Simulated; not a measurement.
**CH₆MoN₂O₂: a spread of methods and bases**

Aim: run CH₆MoN₂O₂ under a spread of inputs, and see what each costs and gives.

Method: the settings change from run to run; program: unnamed code, Gaussian basis.

### 1 The molecule

An earlier PBE0-D4 in a triple-zeta def2 set relaxation fixed the geometry. Mo takes a core potential in def2 sets; no spin-orbit term is included.

SMILES `C[O][Mo](=[NH])(=[NH])[OH]`, 12 atoms, charge 0, spin multiplicity 1.

Atoms are counted from 1 here; the program's logs count them from 0.

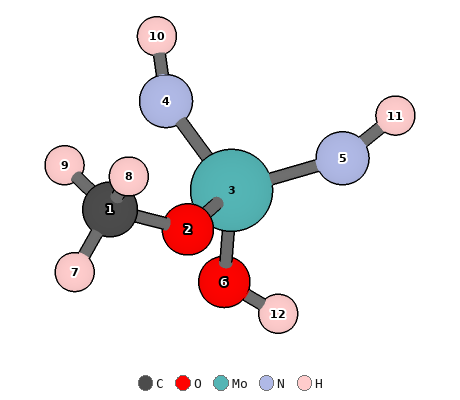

The structure; carbon dark grey, oxygen red, molybdenum teal, nitrogen light blue, hydrogen pink; atoms are numbered from 1 in the order of the file.

### 2 B97/cc-pVTZ-DK

This run has atoms shaken by 0.15 Å, a point charge of 2.00 e beside it, relativity set to scalar.

in.yaml reads:

```yaml
crystal:
  periodic: [false, false, false]
  atoms:
    - {symbol: C, position_ang: [-1.038891, -0.856323, -1.763352]}
    - {symbol: O, position_ang: [0.261320, -0.943997, -1.248623]}
    - {symbol: Mo, position_ang: [0.706189, 0.146903, 0.400661]}
    - {symbol: N, position_ang: [-0.880969, 1.411729, 1.383827]}
    - {symbol: N, position_ang: [1.359115, -0.745251, 1.832449]}
    - {symbol: O, position_ang: [1.754303, 1.267961, -0.177056]}
    - {symbol: H, position_ang: [-0.989523, -0.317414, -2.587358]}
    - {symbol: H, position_ang: [-1.809410, -1.782995, -1.827783]}
    - {symbol: H, position_ang: [-2.078401, 0.034106, -1.353799]}
    - {symbol: H, position_ang: [-1.490930, 1.491939, 1.689052]}
    - {symbol: H, position_ang: [1.430631, -1.011661, 2.602766]}
    - {symbol: H, position_ang: [3.009607, 1.120652, 0.245655]}
basis:
  gaussian: {orbitals: cc-pVTZ-DK, point_charges: [{charge: 2.00, position_ang: [6.323, -0.470, -0.702]}]}
hamiltonian: {xc: {name: B97}, pseudopotentials: {relativity: scalar}}
output: {forces: true}
```

The run is started by

```sh
> dft run in.yaml --threads 4 --pin off --events-out ev --progress --plain --max-ram 11315MiB
```

Log (excerpt; [...] marks lines left out):

```text
Functional definition: B97
  name "B97"
  cite "Becke, J. Chem. Phys. 107, 8554 (1997) doi:10.1063/1.475007"
[...]
      + integral(e_c_pw_opposite_spin*poly(b97_u_opposite, cos0, cos1, cos2))
1880 factors; their error is unknown
[...]
mean field -118361.10721644 eV, -4349.6904621641 hartree, gradient 2.6e-5 eV, S^2 0.000000; 3 other end points of the search recorded, 0 dependent functions left out
[...]
reference -118361.10727016 eV, -4349.6904641382 hartree; 42, 42 occupied and 269, 269 virtual orbitals, 1880 factors
Total energy: -118361.10727016 eV, -4349.6904641382 hartree
Relativity: scalar
Atom 0 at    -1.038891    -0.856323    -1.763352 Å, force    -5.217732    -0.880402     3.259374 eV/Å
Atom 1 at     0.261320    -0.943997    -1.248623 Å, force    -0.412690     0.752626     2.736494 eV/Å
Atom 2 at     0.706189     0.146903     0.400661 Å, force   -10.918248    -4.514847     6.844650 eV/Å
Atom 3 at    -0.880969     1.411729     1.383827 Å, force    45.886919    -8.159005   -25.107103 eV/Å
Atom 4 at     1.359115    -0.745251     1.832449 Å, force    -1.421396     6.819685   -18.852091 eV/Å
Atom 5 at     1.754303     1.267961    -0.177056 Å, force     9.330824     5.113772    -1.043723 eV/Å
Atom 6 at    -0.989523    -0.317414    -2.587358 Å, force     0.397063     1.614848    -4.617243 eV/Å
Atom 7 at    -1.809410    -1.782995    -1.827783 Å, force     2.666762     1.490708     0.237230 eV/Å
Atom 8 at    -2.078401     0.034106    -1.353799 Å, force     3.210663    -2.020462     0.320420 eV/Å
Atom 9 at    -1.490930     1.491939     1.689052 Å, force   -41.516535     4.864219    21.665565 eV/Å
Atom 10 at     1.430631    -1.011661     2.602766 Å, force     1.291729    -5.568939    15.833512 eV/Å
Atom 11 at     3.009607     1.120652     0.245655 Å, force    -3.044250     0.454704    -1.336313 eV/Å
Dipole moment:    -0.883414    -0.109964     0.061039 e Å
```

Wall time 60 s (4 threads of AMD EPYC 7R43, shared host); peak memory 1.4 GiB.

Largest force 52.939 eV/Å, dipole 4.29 D.

### 3 B3LYP/x2c-TZVPPall

Set apart from the defaults: multiplicity 3, D3(BJ) dispersion.

in.yaml reads:

```yaml
crystal:
  periodic: [false, false, false]
  atoms:
    - {symbol: C, position_ang: [-1.218183, -0.743409, -1.635662]}
    - {symbol: O, position_ang: [-0.022624, -0.749820, -0.902695]}
    - {symbol: Mo, position_ang: [0.609675, 0.276218, 0.527042]}
    - {symbol: N, position_ang: [-0.699502, 1.229249, 1.131332]}
    - {symbol: N, position_ang: [1.215413, -0.790164, 1.742466]}
    - {symbol: O, position_ang: [1.988841, 1.461422, -0.009813]}
    - {symbol: H, position_ang: [-0.986300, -0.639632, -2.699997]}
    - {symbol: H, position_ang: [-1.746168, -1.690426, -1.484844]}
    - {symbol: H, position_ang: [-1.871875, 0.081149, -1.333955]}
    - {symbol: H, position_ang: [-1.343118, 1.517374, 1.855372]}
    - {symbol: H, position_ang: [1.253756, -1.238976, 2.645943]}
    - {symbol: H, position_ang: [2.897287, 1.231715, 0.198909]}
basis:
  gaussian: {orbitals: x2c-TZVPPall}
magnetization: {spin_polarized: true, initial_magnetization: 2}
hamiltonian: {xc: {name: B3LYP}, dispersion: d3bj}
```

Same command.

Log (excerpt; [...] marks lines left out):

```text
Functional definition: B3LYP
  name "B3LYP"
  cite "Stephens, Devlin, Chabalowski & Frisch, J. Phys. Chem. 98, 11623 (1994) doi:10.1021/j100096a001"
  cite "Becke, Phys. Rev. A 38, 3098 (1988) doi:10.1103/PhysRevA.38.3098"
  cite "Lee, Yang & Parr, Phys. Rev. B 37, 785 (1988) doi:10.1103/PhysRevB.37.785"
  cite "Vosko, Wilk & Nusair, Can. J. Phys. 58, 1200 (1980) doi:10.1139/p80-159"
[...]
1755 factors; their error is unknown
[...]
mean field -118382.89440784 eV, -4350.4911266802 hartree, gradient 6.2e-6 eV, S^2 2.017014; 6 other end points of the search recorded, 0 dependent functions left out
reference -118382.89475643 eV, -4350.4911394908 hartree; 43, 41 occupied and 275, 277 virtual orbitals, 1755 factors
Total energy: -118383.41089936 eV, -4350.5101073934 hartree
Relativity: scalar
```

Run time: 2 min. Hardware: 4 threads of AMD EPYC 7R43, shared host; peak memory 2.3 GiB.

⟨S²⟩ 2.017.

### 4 B3LYP5/def2-mTZVPP

Options: multiplicity 3, atoms shaken by 0.15 Å, a point charge of 1.00 e beside it.

in.yaml reads:

```yaml
crystal:
  periodic: [false, false, false]
  atoms:
    - {symbol: C, position_ang: [-0.745285, -0.611339, -1.620158]}
    - {symbol: O, position_ang: [-0.238165, -0.847771, -0.971901]}
    - {symbol: Mo, position_ang: [0.575949, 0.238173, 0.609737]}
    - {symbol: N, position_ang: [-0.670053, 1.276147, 1.244529]}
    - {symbol: N, position_ang: [0.977284, -1.111420, 1.750196]}
    - {symbol: O, position_ang: [2.039133, 1.544254, -0.121864]}
    - {symbol: H, position_ang: [-1.225894, -0.615095, -2.771278]}
    - {symbol: H, position_ang: [-1.770944, -1.880275, -1.319443]}
    - {symbol: H, position_ang: [-2.162045, -0.042291, -1.516226]}
    - {symbol: H, position_ang: [-1.219317, 1.406507, 1.931984]}
    - {symbol: H, position_ang: [1.288747, -1.061152, 2.366344]}
    - {symbol: H, position_ang: [2.892889, 1.362945, 0.395128]}
basis:
  gaussian: {orbitals: def2-mTZVPP, point_charges: [{charge: 1.00, position_ang: [5.693, -0.333, 0.188]}]}
magnetization: {spin_polarized: true, initial_magnetization: 2}
hamiltonian: {xc: {name: B3LYP5}}
output: {forces: true}
```

Same command.

Log (excerpt; [...] marks lines left out):

```text
Functional definition: B3LYP5
  name "B3LYP5"
  cite "Stephens, Devlin, Chabalowski & Frisch, J. Phys. Chem. 98, 11623 (1994) doi:10.1021/j100096a001"
  cite "Becke, Phys. Rev. A 38, 3098 (1988) doi:10.1103/PhysRevA.38.3098"
  cite "Lee, Yang & Parr, Phys. Rev. B 37, 785 (1988) doi:10.1103/PhysRevB.37.785"
  cite "Vosko, Wilk & Nusair, Can. J. Phys. 58, 1200 (1980) doi:10.1139/p80-159"
[...]
1500 factors; their error is unknown
[...]
mean field -10038.55129135 eV, -368.9099555828 hartree, gradient 7.3e-6 eV, S^2 2.017937; 2 other end points of the search recorded, 0 dependent functions left out
[...]
reference -10038.55163478 eV, -368.9099682034 hartree; 29, 27 occupied and 149, 151 virtual orbitals, 1500 factors
Total energy: -10038.55163478 eV, -368.9099682034 hartree
Atom 0 at    -0.745285    -0.611339    -1.620158 Å, force   -66.487141    26.521753   -79.126935 eV/Å
[...]
Atom 2 at     0.575949     0.238173     0.609737 Å, force     2.142793     1.494186     2.138924 eV/Å
Atom 3 at    -0.670053     1.276147     1.244529 Å, force     5.005884    -1.141483    -5.642976 eV/Å
Atom 4 at     0.977284    -1.111420     1.750196 Å, force   -19.927602    -1.024946   -40.323117 eV/Å
Atom 5 at     2.039133     1.544254    -0.121864 Å, force     1.179563    -1.840989     1.263544 eV/Å
Atom 6 at    -1.225894    -0.615095    -2.771278 Å, force     4.340510    -0.402089     1.261346 eV/Å
Atom 7 at    -1.770944    -1.880275    -1.319443 Å, force    -1.856195    -0.778246    -0.130203 eV/Å
Atom 8 at    -2.162045    -0.042291    -1.516226 Å, force     0.980566    -0.182131     1.879940 eV/Å
Atom 9 at    -1.219317     1.406507     1.931984 Å, force    -5.356109     1.414543     6.417906 eV/Å
Atom 10 at     1.288747    -1.061152     2.366344 Å, force    20.107345     1.915339    40.373893 eV/Å
Atom 11 at     2.892889     1.362945     0.395128 Å, force    -1.914899     0.680970    -1.022801 eV/Å
Dipole moment:    -0.524032    -0.358428    -0.430395 e Å
```

It took 31 s on 4 threads of AMD EPYC 7R43, shared host; peak memory 0.89 GiB.

Largest force 106.701 eV/Å, dipole 3.68 D, ⟨S²⟩ 2.018.

### 5 revPBE/def2-TZVPP

This run has multiplicity 3.

in.yaml reads:

```yaml
crystal:
  periodic: [false, false, false]
  atoms:
    - {symbol: C, position_ang: [-1.218183, -0.743409, -1.635662]}
    - {symbol: O, position_ang: [-0.022624, -0.749820, -0.902695]}
    - {symbol: Mo, position_ang: [0.609675, 0.276218, 0.527042]}
    - {symbol: N, position_ang: [-0.699502, 1.229249, 1.131332]}
    - {symbol: N, position_ang: [1.215413, -0.790164, 1.742466]}
    - {symbol: O, position_ang: [1.988841, 1.461422, -0.009813]}
    - {symbol: H, position_ang: [-0.986300, -0.639632, -2.699997]}
    - {symbol: H, position_ang: [-1.746168, -1.690426, -1.484844]}
    - {symbol: H, position_ang: [-1.871875, 0.081149, -1.333955]}
    - {symbol: H, position_ang: [-1.343118, 1.517374, 1.855372]}
    - {symbol: H, position_ang: [1.253756, -1.238976, 2.645943]}
    - {symbol: H, position_ang: [2.897287, 1.231715, 0.198909]}
basis:
  gaussian: {orbitals: def2-TZVPP}
magnetization: {spin_polarized: true, initial_magnetization: 2}
hamiltonian: {xc: {name: revPBE}}
output: {forces: true}
```

The command is unchanged.

Log (excerpt; [...] marks lines left out):

```text
Functional definition: revPBE
  name "revPBE"
  cite "Zhang & Yang, Phys. Rev. Lett. 80, 890 (1998) doi:10.1103/PhysRevLett.80.890"
  cite "Perdew, Burke & Ernzerhof, Phys. Rev. Lett. 77, 3865 (1996) doi:10.1103/PhysRevLett.77.3865"
[...]
1445 factors; their error is unknown
[...]
mean field -10066.75199991 eV, -369.9463125072 hartree, gradient 6.9e-6 eV, S^2 2.006479; 10 other end points of the search recorded, 0 dependent functions left out
[...]
reference -10066.75210533 eV, -369.9463163813 hartree; 29, 27 occupied and 266, 268 virtual orbitals, 1445 factors
Total energy: -10066.75210533 eV, -369.9463163813 hartree
Atom 0 at    -1.218183    -0.743409    -1.635662 Å, force    -0.132474    -0.167444    -0.122284 eV/Å
Atom 1 at    -0.022624    -0.749820    -0.902695 Å, force    -0.423152    -0.783304    -1.057376 eV/Å
Atom 2 at     0.609675     0.276218     0.527042 Å, force     1.409892     0.879422    -3.687941 eV/Å
Atom 3 at    -0.699502     1.229249     1.131332 Å, force    -3.281360     2.053306     0.993628 eV/Å
Atom 4 at     1.215413    -0.790164     1.742466 Å, force     2.024133    -2.731741     3.248097 eV/Å
Atom 5 at     1.988841     1.461422    -0.009813 Å, force     0.728685     0.924200    -0.367104 eV/Å
Atom 6 at    -0.986300    -0.639632    -2.699997 Å, force     0.025140     0.004725    -0.313945 eV/Å
Atom 7 at    -1.746168    -1.690426    -1.484844 Å, force    -0.245419    -0.264716     0.011781 eV/Å
Atom 8 at    -1.871875     0.081149    -1.333955 Å, force    -0.186426     0.124407     0.100399 eV/Å
Atom 9 at    -1.343118     1.517374     1.855372 Å, force    -0.221068     0.409422     0.538713 eV/Å
Atom 10 at     1.253756    -1.238976     2.645943 Å, force    -0.152080    -0.497489     0.458229 eV/Å
Atom 11 at     2.897287     1.231715     0.198909 Å, force     0.454131     0.049211     0.197802 eV/Å
Dipole moment:    -0.149335    -0.216635     0.172951 e Å
```

Wall time 84 s (4 threads of AMD EPYC 7R43, shared host); peak memory 1.2 GiB.

Largest force 4.702 eV/Å, dipole 1.51 D, ⟨S²⟩ 2.006.

[end of part 1 of 2]
